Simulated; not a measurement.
**CH3NOS: one molecule under many settings**

Aim: run CH3NOS under a spread of inputs, and see what each costs and gives.

Method: the settings change from run to run; program: unnamed code, Gaussian basis.

## (1) The molecule

An earlier PBE0-D4 in a triple-zeta def2 set relaxation fixed the geometry.

SMILES `N=C(O)S`, 7 atoms, charge 0, spin multiplicity 1.

Atoms are counted from 1 here; the program's logs count them from 0.

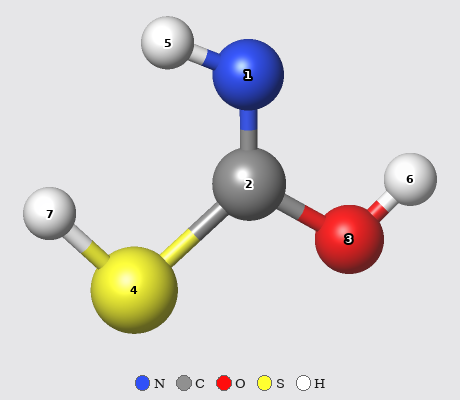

The structure; nitrogen blue, carbon grey, oxygen red, sulfur yellow, hydrogen white; atoms are numbered from 1 in the order of the file.

## (2) SVWN5/aug-cc-pVDZ

Options: unrestricted orbitals, atoms shaken by 0.15 Å.

in.yaml

```yaml
crystal:
  periodic: [false, false, false]
  atoms:
    - {symbol: N, position_ang: [-1.261534, -0.505972, 0.341947]}
    - {symbol: C, position_ang: [0.009901, 0.083866, 0.033084]}
    - {symbol: O, position_ang: [1.175555, -0.207432, 1.194844]}
    - {symbol: S, position_ang: [0.939204, 0.807776, -1.141510]}
    - {symbol: H, position_ang: [-1.664885, -0.315053, -0.447292]}
    - {symbol: H, position_ang: [0.528149, -0.686755, 1.732692]}
    - {symbol: H, position_ang: [-0.251235, 0.700222, -1.598972]}
basis:
  gaussian: {orbitals: aug-cc-pVDZ}
magnetization: {spin_polarized: true, initial_magnetization: 0}
hamiltonian: {xc: {name: SVWN5}}
output: {forces: true}
```

Started as:

```bash
dft run in.yaml --threads 2 --pin off --events-out ev --progress --plain --max-ram 4352MiB
```

What it wrote:

```text
Functional definition: SVWN5
  name "SVWN5"
  cite "Dirac, Proc. Camb. Phil. Soc. 26, 376 (1930) doi:10.1017/S0305004100016108"
  cite "Slater, Phys. Rev. 81, 385 (1951) doi:10.1103/PhysRev.81.385"
  cite "Vosko, Wilk & Nusair, Can. J. Phys. 58, 1200 (1980) doi:10.1139/p80-159"
  exchange = slater_x
  correlation = vwn5_c
1159 factors; their error is unknown
mean field evaluation 1: about -15366.1919 eV, gradient 5.9e1 eV
mean field evaluation 2: about -15151.9439 eV, gradient 1.7e2 eV
mean field evaluation 4: about -15374.8553 eV, gradient 4.2e1 eV
mean field evaluation 8: about -15382.2338 eV, gradient 4.7e-1 eV
mean field evaluation 16: about -15382.2036 eV, gradient 1.5e-3 eV
mean field -15382.20356568 eV, -565.2855546068 hartree, gradient 2.6e-5 eV, S^2 0.000000; 0 other end points of the search recorded, 0 dependent functions left out
the calculation of the forces begins
reference -15382.20362684 eV, -565.2855568543 hartree; 20, 20 occupied and 103, 103 virtual orbitals, 1159 factors
Total energy: -15382.20362684 eV, -565.2855568543 hartree
Atom 0 at    -1.261534    -0.505972     0.341947 Å, force     9.995529     1.799567     4.537701 eV/Å
Atom 1 at     0.009901     0.083866     0.033084 Å, force    -1.077878    -4.937835     7.572856 eV/Å
Atom 2 at     1.175555    -0.207432     1.194844 Å, force    -3.566138     1.007842    -3.208547 eV/Å
Atom 3 at     0.939204     0.807776    -1.141510 Å, force     1.785655     0.710802    -0.230002 eV/Å
Atom 4 at    -1.664885    -0.315053    -0.447292 Å, force    -4.667111     1.339041    -6.803221 eV/Å
Atom 5 at     0.528149    -0.686755     1.732692 Å, force    -0.065554    -0.535879     0.953205 eV/Å
Atom 6 at    -0.251235     0.700222    -1.598972 Å, force    -2.404504     0.616464    -2.821992 eV/Å
Dipole moment:    -0.107297     0.192038    -0.547151 e Å
```

It took 1.9 s on 2 threads of AMD EPYC 7R43, shared host; peak memory 0.34 GiB.

Largest force 11.124 eV/Å, dipole 2.83 D, ⟨S²⟩ 0.000.

## (3) wB97X/aug-pcseg-2

Options: unrestricted orbitals.

in.yaml

```yaml
crystal:
  periodic: [false, false, false]
  atoms:
    - {symbol: N, position_ang: [-0.995590, -0.421883, 0.417725]}
    - {symbol: C, position_ang: [0.176570, -0.031874, 0.176937]}
    - {symbol: O, position_ang: [1.138612, -0.115377, 1.106361]}
    - {symbol: S, position_ang: [0.893438, 0.675262, -1.278959]}
    - {symbol: H, position_ang: [-1.633466, -0.308824, -0.359344]}
    - {symbol: H, position_ang: [0.719908, -0.503603, 1.887595]}
    - {symbol: H, position_ang: [-0.238272, 0.638299, -1.996017]}
basis:
  gaussian: {orbitals: aug-pcseg-2}
magnetization: {spin_polarized: true, initial_magnetization: 0}
hamiltonian: {xc: {name: wB97X}}
```

Same command.

What it wrote, cut to the lines that bear on the results:

```text
Functional definition: wB97X
  name "wB97X"
  cite "Chai & Head-Gordon, J. Chem. Phys. 128, 084106 (2008) doi:10.1063/1.2834918"
  cite "Becke, J. Chem. Phys. 107, 8554 (1997) doi:10.1063/1.475007"
[...]
  # The coefficients of nought are those of the uniform gas.
[...]
      + exact_x_lr(omega)
[...]
      + integral(e_c_pw_opposite_spin*poly(b97_u_opposite, 1, cos1, cos2, cos3, cos4))
1092 factors; their error is unknown
458 factors; integrals over basis functions are off by at most 2.7e-5 eV
[...]
mean field -15459.22607743 eV, -568.1160797058 hartree, gradient 4.0e-5 eV, S^2 0.000000; 0 other end points of the search recorded, 0 dependent functions left out
reference -15459.22602201 eV, -568.1160776692 hartree; 20, 20 occupied and 237, 237 virtual orbitals, 1092 factors
Total energy: -15459.22602201 eV, -568.1160776692 hartree
```

Wall time 25 s (2 threads of AMD EPYC 7R43, shared host); peak memory 1.1 GiB.

⟨S²⟩ 0.000.

## (4) wB97/ANO-RCC-VTZP

Options: density fitting with def2-universal-jkfit, a grid of angular degree 23, high accuracy.

in.yaml, as its differences from that of step 3:

```diff
@@ -11,4 +11,5 @@
 basis:
-  gaussian: {orbitals: aug-pcseg-2}
-magnetization: {spin_polarized: true, initial_magnetization: 0}
-hamiltonian: {xc: {name: wB97X}}
+  gaussian: {orbitals: ANO-RCC-VTZP, fitting: {mean_field: def2-universal-jkfit}, final_grid: {core_spheres: 8, valence_spheres: 7, degree: 23}}
+hamiltonian: {xc: {name: wB97}}
+accuracy: high
+output: {forces: true}
```

The command is unchanged.

What it wrote, cut to the lines that bear on the results:

```text
Functional definition: wB97
  name "wB97"
  cite "Chai & Head-Gordon, J. Chem. Phys. 128, 084106 (2008) doi:10.1063/1.2834918"
  cite "Becke, J. Chem. Phys. 107, 8554 (1997) doi:10.1063/1.475007"
[...]
  # The coefficients of nought are those of the uniform gas.
[...]
      + integral(e_c_pw_opposite_spin*poly(b97_u_opposite, 1, cos1, cos2, cos3, cos4))
411 factors; integrals over basis functions are off by at most 5.6e-1 eV
411 factors; integrals over basis functions are off by at most 1.2e-3 eV
[...]
mean field -15492.16982361 eV, -569.3267400478 hartree, gradient 4.3e-8 eV, S^2 0.000000; 0 other end points of the search recorded, 0 dependent functions left out
[...]
reference -15492.16982182 eV, -569.3267399819 hartree; 20, 20 occupied and 146, 146 virtual orbitals, 411 factors
Total energy: -15492.16982182 eV, -569.3267399819 hartree
Relativity: scalar
Atom 0 at    -0.995590    -0.421883     0.417725 Å, force    -0.062536    -0.017378     0.003744 eV/Å
Atom 1 at     0.176570    -0.031874     0.176937 Å, force    -0.087008     0.068899    -0.255623 eV/Å
Atom 2 at     1.138612    -0.115377     1.106361 Å, force     0.103392    -0.081063     0.301160 eV/Å
Atom 3 at     0.893438     0.675262    -1.278959 Å, force    -0.220358    -0.034324    -0.063868 eV/Å
Atom 4 at    -1.633466    -0.308824    -0.359344 Å, force     0.049849     0.014112    -0.003740 eV/Å
Atom 5 at     0.719908    -0.503603     1.887595 Å, force     0.072799     0.038201    -0.053924 eV/Å
Atom 6 at    -0.238272     0.638299    -1.996017 Å, force     0.143861     0.011553     0.072251 eV/Å
Dipole moment:    -0.147847     0.025149    -0.177271 e Å
```

Wall time 4.9 s (2 threads of AMD EPYC 7R43, shared host); peak memory 0.34 GiB.

Largest force 0.329 eV/Å, dipole 1.12 D.

## (5) revPBE/def2-mTZVPP

This run has multiplicity 3, restricted open-shell orbitals, relativity set to none.

in.yaml, as its differences from that of step 4:

```diff
@@ -11,5 +11,4 @@
 basis:
-  gaussian: {orbitals: ANO-RCC-VTZP, fitting: {mean_field: def2-universal-jkfit}, final_grid: {core_spheres: 8, valence_spheres: 7, degree: 23}}
-hamiltonian: {xc: {name: wB97}}
-accuracy: high
-output: {forces: true}
+  gaussian: {orbitals: def2-mTZVPP}
+magnetization: {spin_polarized: false, initial_magnetization: 2}
+hamiltonian: {xc: {name: revPBE}, pseudopotentials: {relativity: none}}
```

The command is unchanged.

What it wrote, cut to the lines that bear on the results:

```text
Functional definition: revPBE
  name "revPBE"
  cite "Zhang & Yang, Phys. Rev. Lett. 80, 890 (1998) doi:10.1103/PhysRevLett.80.890"
  cite "Perdew, Burke & Ernzerhof, Phys. Rev. Lett. 77, 3865 (1996) doi:10.1103/PhysRevLett.77.3865"
[...]
911 factors; their error is unknown
[...]
mean field -15451.53118869 eV, -567.8332977602 hartree, gradient 3.6e-6 eV, S^2 2.000000; 9 other end points of the search recorded, 0 dependent functions left out
reference -15451.53122182 eV, -567.8332989777 hartree; 21, 19 occupied and 88, 90 virtual orbitals, 911 factors
Total energy: -15451.53122182 eV, -567.8332989777 hartree
```

It took 10 s on 2 threads of AMD EPYC 7R43, shared host; peak memory 0.34 GiB.

## (6) wB97X-V/x2c-TZVPPall

This run has unrestricted orbitals.

in.yaml, as its differences from that of step 5:

```diff
@@ -11,4 +11,5 @@
 basis:
-  gaussian: {orbitals: def2-mTZVPP}
-magnetization: {spin_polarized: false, initial_magnetization: 2}
-hamiltonian: {xc: {name: revPBE}, pseudopotentials: {relativity: none}}
+  gaussian: {orbitals: x2c-TZVPPall}
+magnetization: {spin_polarized: true, initial_magnetization: 0}
+hamiltonian: {xc: {name: wB97X-V}}
+output: {forces: true}
```

Launched as before.

What it wrote, cut to the lines that bear on the results:

```text
Functional definition: wB97X-V
  name "wB97X-V"
  cite "Mardirossian & Head-Gordon, Phys. Chem. Chem. Phys. 16, 9904 (2014) doi:10.1039/C3CP54374A"
  cite "Becke, J. Chem. Phys. 107, 8554 (1997) doi:10.1063/1.475007"
  cite "Vydrov & Van Voorhis, J. Chem. Phys. 133, 244103 (2010) doi:10.1063/1.3521275"
[...]
      + integral(e_c_pw_opposite_spin*poly(b97_u_opposite, cos0, cos1)) + vv10(b, c)
967 factors; their error is unknown
203 factors; integrals over basis functions are off by at most 9.2e-6 eV
[...]
mean field -15489.54575400 eV, -569.2303072681 hartree, gradient 4.6e-5 eV, S^2 0.000000; 0 other end points of the search recorded, 0 dependent functions left out
[...]
reference -15489.54575252 eV, -569.2303072138 hartree; 20, 20 occupied and 157, 157 virtual orbitals, 967 factors
Total energy: -15489.54575252 eV, -569.2303072138 hartree
Relativity: scalar
Atom 0 at    -0.995590    -0.421883     0.417725 Å, force    -0.098382    -0.046172     0.058179 eV/Å
Atom 1 at     0.176570    -0.031874     0.176937 Å, force    -0.082671     0.050397    -0.200819 eV/Å
Atom 2 at     1.138612    -0.115377     1.106361 Å, force     0.148680    -0.060108     0.275400 eV/Å
Atom 3 at     0.893438     0.675262    -1.278959 Å, force    -0.099449     0.012848    -0.108007 eV/Å
Atom 4 at    -1.633466    -0.308824    -0.359344 Å, force     0.012565     0.016959    -0.038644 eV/Å
Atom 5 at     0.719908    -0.503603     1.887595 Å, force     0.044491     0.018038    -0.018086 eV/Å
Atom 6 at    -0.238272     0.638299    -1.996017 Å, force     0.074766     0.008039     0.031978 eV/Å
Dipole moment:    -0.145550     0.029425    -0.187542 e Å
```

Wall time 13 s (2 threads of AMD EPYC 7R43, shared host); peak memory 0.56 GiB.

Largest force 0.319 eV/Å, dipole 1.15 D, ⟨S²⟩ 0.000.

## (7) revPBE/6-31++G**

Options: a grid of angular degree 11, D3(BJ) dispersion, the search for lower states set to full.

in.yaml, as its differences from that of step 6:

```diff
@@ -11,5 +11,5 @@
 basis:
-  gaussian: {orbitals: x2c-TZVPPall}
-magnetization: {spin_polarized: true, initial_magnetization: 0}
-hamiltonian: {xc: {name: wB97X-V}}
+  gaussian: {orbitals: "6-31++G**", final_grid: {core_spheres: 5, valence_spheres: 4, degree: 11}}
+hamiltonian: {xc: {name: revPBE}, dispersion: d3bj}
+scf: {lower_state_search: full}
 output: {forces: true}
```

Launched as before.

What it wrote, cut to the lines that bear on the results:

```text
Functional definition: revPBE
  name "revPBE"
  cite "Zhang & Yang, Phys. Rev. Lett. 80, 890 (1998) doi:10.1103/PhysRevLett.80.890"
  cite "Perdew, Burke & Ernzerhof, Phys. Rev. Lett. 77, 3865 (1996) doi:10.1103/PhysRevLett.77.3865"
[...]
977 factors; their error is unknown
[...]
mean field -15454.57813994 eV, -567.9452711536 hartree, gradient 2.6e-5 eV, S^2 0.000000; 2 other end points of the search recorded, 0 dependent functions left out
[...]
reference -15454.57821616 eV, -567.9452739544 hartree; 20, 20 occupied and 78, 78 virtual orbitals, 977 factors
Total energy: -15454.93429913 eV, -567.9583597622 hartree
Atom 0 at    -0.995590    -0.421883     0.417725 Å, force    -1.233059    -0.550005     0.643671 eV/Å
Atom 1 at     0.176570    -0.031874     0.176937 Å, force     0.484898     0.341728    -0.603632 eV/Å
Atom 2 at     1.138612    -0.115377     1.106361 Å, force     0.966219     0.172401     0.217687 eV/Å
Atom 3 at     0.893438     0.675262    -1.278959 Å, force     0.670837     0.284631    -0.308933 eV/Å
Atom 4 at    -1.633466    -0.308824    -0.359344 Å, force    -0.434339    -0.013312    -0.277166 eV/Å
Atom 5 at     0.719908    -0.503603     1.887595 Å, force    -0.167591    -0.265852     0.621301 eV/Å
Atom 6 at    -0.238272     0.638299    -1.996017 Å, force    -0.286965     0.030407    -0.292927 eV/Å
Dipole moment:    -0.199745     0.016447    -0.190546 e Å
```

Wall time 1.6 s (2 threads of AMD EPYC 7R43, shared host); peak memory 0.34 GiB.

Largest force 1.496 eV/Å, dipole 1.33 D.

## (8) PBE-QIDH/def2-TZVP

Set apart from the defaults: high accuracy.

in.yaml, as its differences from that of step 7:

```diff
@@ -11,5 +11,5 @@
 basis:
-  gaussian: {orbitals: "6-31++G**", final_grid: {core_spheres: 5, valence_spheres: 4, degree: 11}}
-hamiltonian: {xc: {name: revPBE}, dispersion: d3bj}
-scf: {lower_state_search: full}
+  gaussian: {orbitals: def2-TZVP}
+hamiltonian: {xc: {name: PBE-QIDH}}
+accuracy: high
 output: {forces: true}
```

The command is unchanged.

What it wrote, cut to the lines that bear on the results:

```text
Functional definition: PBE-QIDH
  name "PBE-QIDH"
  cite "Brémond, Sancho-García, Pérez-Jiménez & Adamo, J. Chem. Phys. 141, 031101 (2014) doi:10.1063/1.4890314"
  cite "Perdew, Burke & Ernzerhof, Phys. Rev. Lett. 77, 3865 (1996) doi:10.1103/PhysRevLett.77.3865"
[...]
2639 factors; integrals over basis functions are off by at most 4.1e-9 eV
[...]
mean field -15440.36565721 eV, -567.4229720467 hartree, gradient 4.9e-8 eV, S^2 0.000000; 0 other end points of the search recorded, 0 dependent functions left out
8 core orbitals not correlated: weight in the atoms' cores, before any rotation towards them, 1.000 or more for the frozen orbitals, at most 0.000 for the correlated occupied ones
reference -15440.36565812 eV, -567.4229720801 hartree; 12, 12 occupied and 128, 128 virtual orbitals, 2639 factors
second order -23.45129155 eV of doubles, -0.00000000 eV of singles
[...]
Total energy: -15448.18275530 eV, -567.7102451029 hartree
Atom 0 at    -0.995590    -0.421883     0.417725 Å, force     0.067904     0.056975    -0.109480 eV/Å
Atom 1 at     0.176570    -0.031874     0.176937 Å, force     0.044811     0.009419     0.005857 eV/Å
Atom 2 at     1.138612    -0.115377     1.106361 Å, force    -0.229077    -0.060629     0.003479 eV/Å
Atom 3 at     0.893438     0.675262    -1.278959 Å, force    -0.257182    -0.089713     0.064136 eV/Å
Atom 4 at    -1.633466    -0.308824    -0.359344 Å, force     0.140580     0.000141     0.100918 eV/Å
Atom 5 at     0.719908    -0.503603     1.887595 Å, force     0.066549     0.079764    -0.174499 eV/Å
Atom 6 at    -0.238272     0.638299    -1.996017 Å, force     0.166414     0.004043     0.109588 eV/Å
Dipole moment:    -0.172892     0.022213    -0.187195 e Å
```

Wall time 30 s (2 threads of AMD EPYC 7R43, shared host); peak memory 0.7 GiB.

Largest force 0.280 eV/Å, dipole 1.23 D.

## (9) rPW86-PBE/cc-pVTZ

This run has rVV10 dispersion, high accuracy.

in.yaml, as its differences from that of step 8:

```diff
@@ -11,4 +11,4 @@
 basis:
-  gaussian: {orbitals: def2-TZVP}
-hamiltonian: {xc: {name: PBE-QIDH}}
+  gaussian: {orbitals: cc-pVTZ}
+hamiltonian: {xc: {name: rPW86-PBE}, dispersion: rvv10}
 accuracy: high
```

Launched as before.

What it wrote, cut to the lines that bear on the results:

```text
Functional definition: rPW86-PBE+rVV10
  name "rPW86-PBE+rVV10"
  cite "Murray, Lee & Langreth, J. Chem. Theory Comput. 5, 2754 (2009) doi:10.1021/ct900365q"
  cite "Perdew, Burke & Ernzerhof, Phys. Rev. Lett. 77, 3865 (1996) doi:10.1103/PhysRevLett.77.3865"
  cite "Vydrov & Van Voorhis, J. Chem. Phys. 133, 244103 (2010) doi:10.1063/1.3521275"
  cite "Sabatini, Gorni & de Gironcoli, Phys. Rev. B 87, 041108(R) (2013) doi:10.1103/PhysRevB.87.041108"
  parent "pbe"
[...]
2956 factors; integrals over basis functions are off by at most 3.3e-9 eV
[...]
mean field -15475.04068532 eV, -568.6972558263 hartree, gradient 1.4e-8 eV, S^2 0.000000; 0 other end points of the search recorded, 0 dependent functions left out
[...]
reference -15475.04069643 eV, -568.6972562344 hartree; 20, 20 occupied and 146, 146 virtual orbitals, 2956 factors
Total energy: -15475.04069643 eV, -568.6972562344 hartree
Atom 0 at    -0.995590    -0.421883     0.417725 Å, force    -0.715328    -0.307967     0.342605 eV/Å
Atom 1 at     0.176570    -0.031874     0.176937 Å, force    -0.121517     0.060880    -0.258234 eV/Å
Atom 2 at     1.138612    -0.115377     1.106361 Å, force     0.947373     0.147963     0.272295 eV/Å
Atom 3 at     0.893438     0.675262    -1.278959 Å, force     0.565953     0.289745    -0.399308 eV/Å
Atom 4 at    -1.633466    -0.308824    -0.359344 Å, force    -0.212863     0.013086    -0.190829 eV/Å
Atom 5 at     0.719908    -0.503603     1.887595 Å, force    -0.207360    -0.194900     0.394391 eV/Å
Atom 6 at    -0.238272     0.638299    -1.996017 Å, force    -0.256258    -0.008807    -0.160919 eV/Å
Dipole moment:    -0.148506     0.013635    -0.145585 e Å
```

Run time: 28 s. Hardware: 2 threads of AMD EPYC 7R43, shared host; peak memory 0.74 GiB.

Largest force 0.997 eV/Å, dipole 1.00 D.

## (10) wB97X/aug-cc-pVDZ

This run has the search for lower states set to light.

in.yaml, as its differences from that of step 9:

```diff
@@ -11,5 +11,5 @@
 basis:
-  gaussian: {orbitals: cc-pVTZ}
-hamiltonian: {xc: {name: rPW86-PBE}, dispersion: rvv10}
-accuracy: high
+  gaussian: {orbitals: aug-cc-pVDZ}
+hamiltonian: {xc: {name: wB97X}}
+scf: {lower_state_search: light}
 output: {forces: true}
```

Same command.

What it wrote, cut to the lines that bear on the results:

```text
Functional definition: wB97X
  name "wB97X"
  cite "Chai & Head-Gordon, J. Chem. Phys. 128, 084106 (2008) doi:10.1063/1.2834918"
  cite "Becke, J. Chem. Phys. 107, 8554 (1997) doi:10.1063/1.475007"
[...]
  # The coefficients of nought are those of the uniform gas.
[...]
      + exact_x_lr(omega)
[...]
      + integral(e_c_pw_opposite_spin*poly(b97_u_opposite, 1, cos1, cos2, cos3, cos4))
1219 factors; integrals over basis functions are off by at most 8.2e-4 eV
459 factors; integrals over basis functions are off by at most 1.0e-5 eV
[...]
mean field -15457.59647023 eV, -568.0561927456 hartree, gradient 7.7e-5 eV, S^2 0.000000; 0 other end points of the search recorded, 0 dependent functions left out
[...]
reference -15457.59641700 eV, -568.0561907897 hartree; 20, 20 occupied and 103, 103 virtual orbitals, 1219 factors
Total energy: -15457.59641700 eV, -568.0561907897 hartree
Atom 0 at    -0.995590    -0.421883     0.417725 Å, force    -0.393062    -0.184129     0.230148 eV/Å
Atom 1 at     0.176570    -0.031874     0.176937 Å, force     0.174303     0.100317    -0.154232 eV/Å
Atom 2 at     1.138612    -0.115377     1.106361 Å, force     0.203549    -0.052448     0.293716 eV/Å
Atom 3 at     0.893438     0.675262    -1.278959 Å, force     0.217170     0.094836    -0.107552 eV/Å
Atom 4 at    -1.633466    -0.308824    -0.359344 Å, force    -0.066571     0.030211    -0.132902 eV/Å
Atom 5 at     0.719908    -0.503603     1.887595 Å, force     0.037682     0.000547     0.025829 eV/Å
Atom 6 at    -0.238272     0.638299    -1.996017 Å, force    -0.173072     0.010667    -0.155008 eV/Å
Dipole moment:    -0.154864     0.025189    -0.182465 e Å
```

Wall time 7 s (2 threads of AMD EPYC 7R43, shared host); peak memory 0.35 GiB.

Largest force 0.491 eV/Å, dipole 1.16 D.

## (11) All runs side by side

| level | charge | multiplicity | geometry | functions | energy (eV) | time |
| --- | --- | --- | --- | --- | --- | --- |
| SVWN5/aug-cc-pVDZ | 0 | 1 | shaken | 123 | -15382.204 | 1.9 s |
| wB97X/aug-pcseg-2 | 0 | 1 | relaxed | 257 | -15459.226 | 25 s |
| wB97/ANO-RCC-VTZP | 0 | 1 | relaxed | 166 | -15492.170 | 4.9 s |
| revPBE/def2-mTZVPP | 0 | 3 | relaxed | 109 | -15451.531 | 10 s |
| wB97X-V/x2c-TZVPPall | 0 | 1 | relaxed | 177 | -15489.546 | 13 s |
| revPBE/6-31++G** | 0 | 1 | relaxed | 98 | -15454.934 | 1.6 s |
| PBE-QIDH/def2-TZVP | 0 | 1 | relaxed | 148 | -15448.183 | 30 s |
| rPW86-PBE/cc-pVTZ | 0 | 1 | relaxed | 166 | -15475.041 | 28 s |
| wB97X/aug-cc-pVDZ | 0 | 1 | relaxed | 123 | -15457.596 | 7 s |

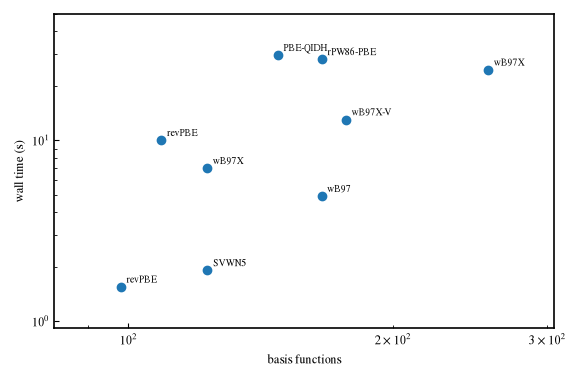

Wall time against the number of basis functions (shared host).

## (12) What came out

| quantity | value |
| --- | --- |
| runs | 9 |
| quickest | revPBE/6-31++G**, 1.6 s |
| slowest | PBE-QIDH/def2-TZVP, 30 s |
| spread of total energies, same state and geometry | 44.0 eV |
| dipole, same state and geometry | 1.00 to 1.33 D |

What this shows: Run time spans a factor of 19, from revPBE/6-31++G** to PBE-QIDH/def2-TZVP. The jobs differ in tasks and options as well as level. Total energies at one charge and spin differ by 44 eV between levels, so only differences within one level mean anything. Some of these runs are scalar-relativistic and others not, which shifts the totals of all-electron atoms past neon by eV; core potentials, where a basis has them, take the core out of the total altogether. At the PBE0-D4/def2-TZVP geometry and in the same state, runs without warnings or point charges leave forces up to 1.50 eV/Å (revPBE/6-31++G**), against 11.1 eV/Å where the atoms were moved. At that geometry and state the dipole changes by 33 % between the lowest and highest value.
